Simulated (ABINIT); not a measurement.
# The band structure of YOF

YOF, tetragonal, space group P4/nmm (No. 129), with a = 3.832 Å and c = 5.447 Å. The bands below were computed with LDA in ABINIT (a plane-wave cutoff of 980 eV). Dots are the computed points. Zero is the top of the valence band.

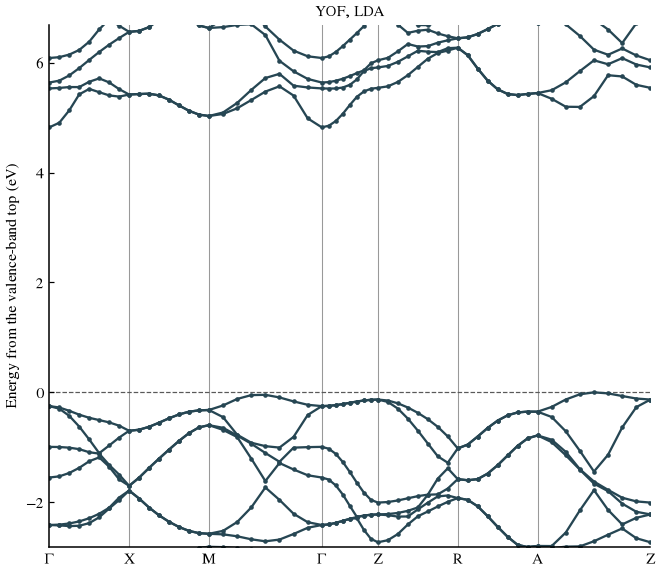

## Questions

1. Where on the path is the highest filled state?
2. Where does the lowest empty state lie?
3. Is the gap on this path direct, and how large is it?

## Answers

1. Between Z and A (about 50 % of the way from Z).
2. At Γ.
3. Indirect, 4.82 eV; the smallest vertical gap is 5.07 eV.

LDA as a rule gives too small a gap, so the measured one is probably larger. Whether YOF takes this structure at room conditions isn't tested here.

Measured cost of this study's runs, whether or not they are used above (ABINIT, LDA, YOF, 6 atoms, cutoff 36 Ha), all on 4 MPI ranks of Arm Neoverse V2, shared host:

| run | k-mesh | wall time |
| --- | --- | --- |
| SCF | 6×6×4 | 55 s |
| bands | – | 66 s |

Each time is that of one step. Some steps read the files of earlier runs, which need not all be listed here.
